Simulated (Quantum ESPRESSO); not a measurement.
## PbS (Galena): functionals and potentials for phonons

Wanted: the same phonon run on PbS (Galena) at several levels.

Method: DFT LDA, scalar-relativistic, plane waves, PseudoDojo norm-conserving pseudopotentials, in Quantum ESPRESSO 7.5.

The database entry behind the starting cell differs from later determinations by our own check (about 0.1 % short), so it need not match the best structure at ambient conditions.

## (1) The starting structure

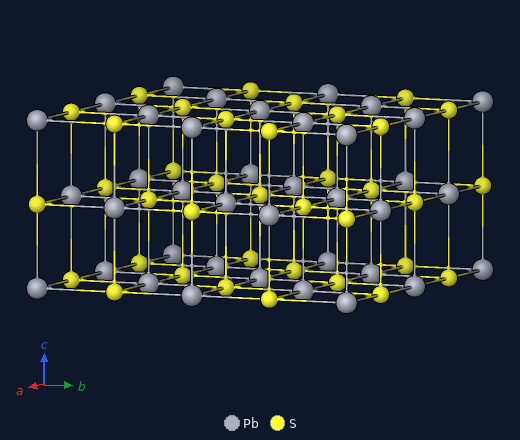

The cell as given, slightly off an axis (lead light grey, sulfur yellow). 2×2×1 cells are drawn. This picture shows the conventional cell, with its axes. Some periodic images of atoms are drawn too.

## (2) A first look

Before anything dear is run, a loose run with smearing shows whether this is a metal and how far the cell is from rest.

Input file probe.in:

```
&CONTROL
  calculation = 'scf'
  prefix      = 'x'
  outdir      = './tmp'
  pseudo_dir  = './pseudo'
  tprnfor     = .true.
  tstress     = .true.
  verbosity   = 'high'
/
&SYSTEM
  ibrav       = 0
  nat         = 2
  ntyp        = 2
  ecutwfc     = 56.0
  occupations = 'smearing'
  smearing    = 'gaussian'
  degauss     = 0.01
/
&ELECTRONS
  conv_thr         = 1.0d-07
  mixing_beta      = 0.7
  electron_maxstep = 100
/
ATOMIC_SPECIES
 Pb    207.2000  Pb.upf
 S      32.0600  S.upf
CELL_PARAMETERS angstrom
    -2.965750000    0.000000000    2.965750000
     0.000000000    2.965750000    2.965750000
    -2.965750000    2.965750000    0.000000000
ATOMIC_POSITIONS crystal
 Pb     0.000000000   0.000000000   0.000000000
 S      0.500000000   0.500000000   0.500000000
K_POINTS automatic
 6 6 6 0 0 0
```

Command:

```bash
OMP_NUM_THREADS=1 mpirun -n 4 pw.x -nk 4 -in probe.in > probe.out
```

What it wrote:

```text
[banners, grids, parts of the stress and lines that vanish by symmetry left out]
Program PWSCF v.7.5
     Message from routine setup:
     using ibrav=0 with symmetry is DISCOURAGED, use correct ibrav instead
[...]
kinetic-energy cutoff     =      56.0000  Ry
     charge density cutoff     =     224.0000  Ry
     scf convergence threshold =      1.0E-07
[...]
Exchange-correlation= SLA  PW   NOGX NOGC
                           (   1   4   0   0   0   0   0)
[...]
48 Sym. Ops., with inversion, found
[...]
(     0          1          0      )
                  (     0          0          1      )
[...]
(  0.0000000  1.0000000  0.0000000 )
                  ( -0.0000000 -0.0000000  1.0000000 )
[...]
(     1          0         -1      )
                  (     0          0         -1      )
[...]
( -0.0000000 -1.0000000 -0.0000000 )
[...]
(     0          1         -1      )
                  (     0          1          0      )
[...]
( -1.0000000  0.0000000  0.0000000 )
                  (  0.0000000  1.0000000 -0.0000000 )
[...]
number of k points=    16  Gaussian smearing, width (Ry)=  0.0100
[...]
End of self-consistent calculation
[...]
the Fermi energy is     8.4878 ev
!    total energy              =    -162.71672653 Ry
[...]
convergence has been achieved in   7 iterations
[...]
atom    1 type  1   force =     0.00000000   -0.00000000   -0.00000000
     atom    2 type  2   force =    -0.00000000   -0.00000000   -0.00000000
[...]
Total force =     0.000000     Total SCF correction =     0.000000
[...]
total   stress  (Ry/bohr**3)                   (kbar)     P=      -26.55
[...]
XML data file, charge density, pseudopotentials, collected wavefunctions

   JOB DONE.
```

Wall time 2.8 s (4 MPI ranks of AMD EPYC 7B13 (Zen 3), shared host); 10 s of CPU time.

Numbers from this step:

* volume per atom: 26.09 Å³
* pressure: -2.655 GPa
* gap on the k-mesh: 0.2440 eV

A gap of 0.24 eV on this mesh is too small to trust, so smearing is kept; the start stands at -2.7 GPa.

## (3) Relaxing the cell and atoms

The relaxation runs at a cutoff a fifth above that of the response, since stress converges more slowly with the basis than frequencies do. Forces and stress are brought to rest with tight thresholds.

Input file relax.in:

```
&CONTROL
  calculation   = 'vc-relax'
  prefix        = 'x'
  outdir        = './tmp'
  pseudo_dir    = './pseudo'
  tprnfor       = .true.
  tstress       = .true.
  forc_conv_thr = 2.0d-05
  etot_conv_thr = 1.0d-07
  nstep         = 40
/
&SYSTEM
  ibrav       = 0
  nat         = 2
  ntyp        = 2
  ecutwfc     = 67
  occupations = 'smearing'
  smearing    = 'gaussian'
  degauss     = 0.002
/
&ELECTRONS
  conv_thr         = 1.0d-11
  mixing_beta      = 0.7
  electron_maxstep = 100
/
&IONS
/
&CELL
  press_conv_thr = 0.2
/
ATOMIC_SPECIES
 Pb    207.2000  Pb.upf
 S      32.0600  S.upf
CELL_PARAMETERS angstrom
    -2.965750000    0.000000000    2.965750000
     0.000000000    2.965750000    2.965750000
    -2.965750000    2.965750000    0.000000000
ATOMIC_POSITIONS crystal
 Pb     0.000000000   0.000000000   0.000000000
 S      0.500000000   0.500000000   0.500000000
K_POINTS automatic
 10 10 10 0 0 0
```

Command:

```bash
OMP_NUM_THREADS=1 mpirun -n 4 pw.x -nk 4 -in relax.in > relax.out
```

What it wrote:

```text
[banners, grids, parts of the stress and lines that vanish by symmetry left out]
[banner, memory and clock lines left out]
Program PWSCF v.7.5

[...]
kinetic-energy cutoff     =      67.0000  Ry
     charge density cutoff     =     268.0000  Ry
     scf convergence threshold =      1.0E-11
[...]
energy convergence thresh.=      1.0E-07
     force convergence thresh. =      2.0E-05
     press convergence thresh. =      2.0E-01
     Exchange-correlation= SLA  PW   NOGX NOGC
                           (   1   4   0   0   0   0   0)
[...]
48 Sym. Ops., with inversion, found
[...]
number of k points=    47  Gaussian smearing, width (Ry)=  0.0020
[...]
End of self-consistent calculation
[...]
the Fermi energy is     8.4883 ev
!    total energy              =    -162.71654494 Ry
[...]
convergence has been achieved in  10 iterations
[...]
atom    1 type  1   force =    -0.00000000    0.00000000   -0.00000000
     atom    2 type  2   force =     0.00000000   -0.00000000    0.00000000
     Total force =     0.000000     Total SCF correction =     0.000000
[...]
total   stress  (Ry/bohr**3)                   (kbar)     P=      -25.72
[...]
number of bfgs steps    =   0
[...]
CELL_PARAMETERS (angstrom)
[...]
ATOMIC_POSITIONS (crystal)
Pb              -0.0000000000        0.0000000000        0.0000000000
S                0.5000000000        0.5000000000        0.5000000000
[...]
New effective cutoffs (rho, wfc):  270.07   67.58
[...]
End of self-consistent calculation
[...]
the Fermi energy is     8.6940 ev
!    total energy              =    -162.71723626 Ry
[...]
convergence has been achieved in   7 iterations
[...]
atom    1 type  1   force =     0.00000000    0.00000000    0.00000000
     atom    2 type  2   force =    -0.00000000   -0.00000000   -0.00000000
     Total force =     0.000000     Total SCF correction =     0.000000
[...]
total   stress  (Ry/bohr**3)                   (kbar)     P=      -18.44
[...]
number of bfgs steps    =   1
[...]
CELL_PARAMETERS (angstrom)
[...]
ATOMIC_POSITIONS (crystal)
Pb              -0.0000000000        0.0000000000       -0.0000000000
S                0.5000000000        0.5000000000        0.5000000000
[...]
New effective cutoffs (rho, wfc):  273.66   68.48
[...]
End of self-consistent calculation
[...]
the Fermi energy is     9.0061 ev
!    total energy              =    -162.71782175 Ry
[...]
convergence has been achieved in   9 iterations
[...]
atom    1 type  1   force =     0.00000000   -0.00000000    0.00000000
     atom    2 type  2   force =     0.00000000    0.00000000    0.00000000
     Total force =     0.000000     Total SCF correction =     0.000000
[...]
total   stress  (Ry/bohr**3)                   (kbar)     P=       -6.61
[...]
number of bfgs steps    =   2
[...]
CELL_PARAMETERS (angstrom)
[...]
ATOMIC_POSITIONS (crystal)
[...]
New effective cutoffs (rho, wfc):  275.66   68.98
[...]
End of self-consistent calculation
[...]
the Fermi energy is     9.1808 ev
!    total energy              =    -162.71790141 Ry
[...]
convergence has been achieved in   8 iterations
[...]
atom    1 type  1   force =    -0.00000000   -0.00000000    0.00000000
     atom    2 type  2   force =     0.00000000    0.00000000    0.00000000
     Total force =     0.000000     Total SCF correction =     0.000000
[...]
total   stress  (Ry/bohr**3)                   (kbar)     P=        0.33
[...]
number of bfgs steps    =   3
[...]
CELL_PARAMETERS (angstrom)
[...]
ATOMIC_POSITIONS (crystal)
[...]
New effective cutoffs (rho, wfc):  275.57   68.96
[...]
End of self-consistent calculation
[...]
the Fermi energy is     9.1726 ev
!    total energy              =    -162.71790160 Ry
[...]
convergence has been achieved in   7 iterations
[...]
atom    1 type  1   force =     0.00000000    0.00000000    0.00000000
     atom    2 type  2   force =    -0.00000000   -0.00000000   -0.00000000
     Total force =     0.000000     Total SCF correction =     0.000000
[...]
total   stress  (Ry/bohr**3)                   (kbar)     P=       -0.00
[...]
number of bfgs steps    =   4
[...]
small trust_radius: resetting bfgs history
[...]
CELL_PARAMETERS (angstrom)
[...]
ATOMIC_POSITIONS (crystal)
[...]
New effective cutoffs (rho, wfc):  275.57   68.96
[...]
End of self-consistent calculation
[...]
the Fermi energy is     9.1726 ev
!    total energy              =    -162.71790160 Ry
[...]
convergence has been achieved in   3 iterations
[...]
atom    1 type  1   force =    -0.00000000    0.00000000   -0.00000000
     atom    2 type  2   force =    -0.00000000    0.00000000   -0.00000000
     Total force =     0.000000     Total SCF correction =     0.000000
[...]
total   stress  (Ry/bohr**3)                   (kbar)     P=       -0.00
[...]
bfgs converged in   6 scf cycles and   5 bfgs steps
[...]
End of BFGS Geometry Optimization
     Final enthalpy           =    -162.7179015985 Ry
     File ./tmp/x.bfgs deleted, as requested
[...]
CELL_PARAMETERS (angstrom)
[...]
ATOMIC_POSITIONS (crystal)
Pb               0.0000000000        0.0000000000       -0.0000000000
S                0.5000000000        0.5000000000        0.5000000000
[...]
Final scf calculation at the relaxed structure.
[...]
kinetic-energy cutoff     =      67.0000  Ry
     charge density cutoff     =     268.0000  Ry
     scf convergence threshold =      1.0E-13
[...]
press convergence thresh. =      2.0E-01
     Exchange-correlation= SLA  PW   NOGX NOGC
                           (   1   4   0   0   0   0   0)
[...]
48 Sym. Ops., with inversion, found
[...]
number of k points=    47  Gaussian smearing, width (Ry)=  0.0020
[...]
c_bands:  1 eigenvalues not converged
[...]
End of self-consistent calculation
[...]
the Fermi energy is     9.1726 ev
!    total energy              =    -162.71790108 Ry
[...]
convergence has been achieved in  11 iterations
[...]
atom    1 type  1   force =    -0.00000000   -0.00000000    0.00000000
     atom    2 type  2   force =    -0.00000000    0.00000000   -0.00000000
     Total force =     0.000000     Total SCF correction =     0.000000
[...]
total   stress  (Ry/bohr**3)                   (kbar)     P=       -0.01
[...]
XML data file, charge density, pseudopotentials, collected wavefunctions
```

Wall time 48 s (4 MPI ranks); 3.2 min of CPU time.

Step by step:

```tsv
step	energy less that of the first step (eV)	largest force (eV/Å)	pressure (GPa)	volume (Å³)
1	0.0000	0.0000	-2.57	52.17
2	-0.0094	0.0000	-1.84	51.49
3	-0.0174	0.0000	-0.66	50.48
4	-0.0185	0.0000	0.03	49.93
5	-0.0185	0.0000	0.00	49.96
6	-0.0185	0.0000	0.00	49.96
7	-0.0185	0.0000	0.00	49.96
```

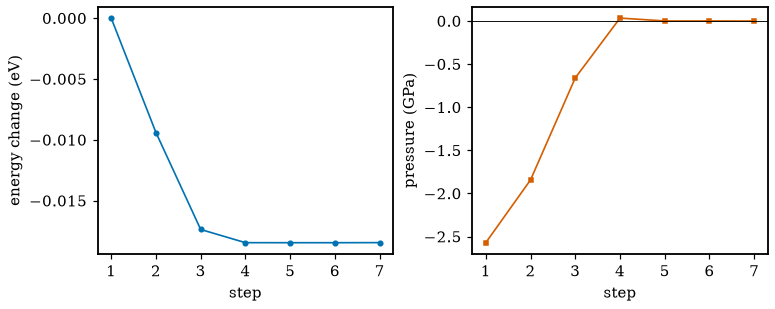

Energy and pressure along the relaxation.

```tsv
conventional cell, symmetrised	before	after	change
a (Å)	5.931	5.846	-1.4 %
b (Å)	5.931	5.846	-1.4 %
c (Å)	5.931	5.846	-1.4 %
volume (Å³/atom)	26.09	24.98	-4.2 %
```

Final coordinates:

```cif
data_structure
_symmetry_space_group_name_H-M 'P 1'
_symmetry_Int_Tables_number 1
_cell_length_a 4.1340
_cell_length_b 4.1340
_cell_length_c 4.1340
_cell_angle_alpha 60.000
_cell_angle_beta 60.000
_cell_angle_gamma 60.000
_cell_volume 49.96
loop_
_atom_site_label
_atom_site_type_symbol
_atom_site_fract_x
_atom_site_fract_y
_atom_site_fract_z
_atom_site_occupancy
Pb1 Pb 0.00000 0.00000 0.00000 1
S2 S 0.50000 0.50000 0.50000 1
```

The last row of the table of steps is pw.x's closing run on a basis chosen anew for the final cell, so its energy can jump.

This step gave:

| Item | Value |
| --- | --- |
| volume per atom | 24.98 Å³ |
| pressure | -0.001 GPa |
| gap on the k-mesh | 0.07800 eV |

The volume changes by -4.2 % from the cell with which this run began.

## (4) Ground state

The response is built on this ground state, so it is converged far tighter than an energy would need. Smearing stays on, as the first look found no gap above 0.3 eV.

Input file scf.in:

```
&CONTROL
  calculation = 'scf'
  prefix      = 'x'
  outdir      = './tmp'
  pseudo_dir  = './pseudo'
  tprnfor     = .true.
  tstress     = .true.
/
&SYSTEM
  ibrav       = 0
  nat         = 2
  ntyp        = 2
  ecutwfc     = 56.0
  occupations = 'smearing'
  smearing    = 'gaussian'
  degauss     = 0.002
/
&ELECTRONS
  conv_thr         = 1.0d-12
  mixing_beta      = 0.7
  electron_maxstep = 100
/
ATOMIC_SPECIES
 Pb    207.2000  Pb.upf
 S      32.0600  S.upf
CELL_PARAMETERS angstrom
    -2.923189136    0.000000000    2.923189136
     0.000000000    2.923189136    2.923189136
    -2.923189136    2.923189136    0.000000000
ATOMIC_POSITIONS crystal
 Pb     0.000000000   0.000000000   0.000000000
 S      0.500000000   0.500000000   0.500000000
K_POINTS automatic
 12 12 12 0 0 0
```

Command:

```bash
OMP_NUM_THREADS=1 mpirun -n 4 pw.x -nk 4 -in scf.in > scf.out
```

What it wrote:

```text
[banners, grids, parts of the stress and lines that vanish by symmetry left out]
[banner, memory and clock lines left out]
Program PWSCF v.7.5

[...]
kinetic-energy cutoff     =      56.0000  Ry
     charge density cutoff     =     224.0000  Ry
     scf convergence threshold =      1.0E-12
[...]
Exchange-correlation= SLA  PW   NOGX NOGC
                           (   1   4   0   0   0   0   0)
[...]
48 Sym. Ops., with inversion, found
[...]
number of k points=    72  Gaussian smearing, width (Ry)=  0.0020
[...]
End of self-consistent calculation
[...]
the Fermi energy is     9.1727 ev
!    total energy              =    -162.71784847 Ry
[...]
convergence has been achieved in  11 iterations
[...]
atom    1 type  1   force =     0.00000000   -0.00000000   -0.00000000
     atom    2 type  2   force =    -0.00000000   -0.00000000    0.00000000
     Total force =     0.000000     Total SCF correction =     0.000000
[...]
total   stress  (Ry/bohr**3)                   (kbar)     P=       -0.03
[...]
XML data file, charge density, pseudopotentials, collected wavefunctions
```

Elapsed: 9.5 s, on 4 MPI ranks.

Read from the output:

- pressure: -0.003000 GPa
- gap on the k-mesh: 0.07780 eV

The cell stands at -0.0030 GPa, close enough for phonons.

(Continued in part 2 of 5.)

[Host names and launcher messages were left out of these logs when they were recorded.]

[Logs are printed without paths, hosts, clocks, repeated set-up lines and the standing remarks that a program may print on its own settings, such as how far it seeks lower states.]

[Hosts, paths, dates, database ids (printed as entryN), source tags and the programs' standing remarks are cut or masked in the printed files.]
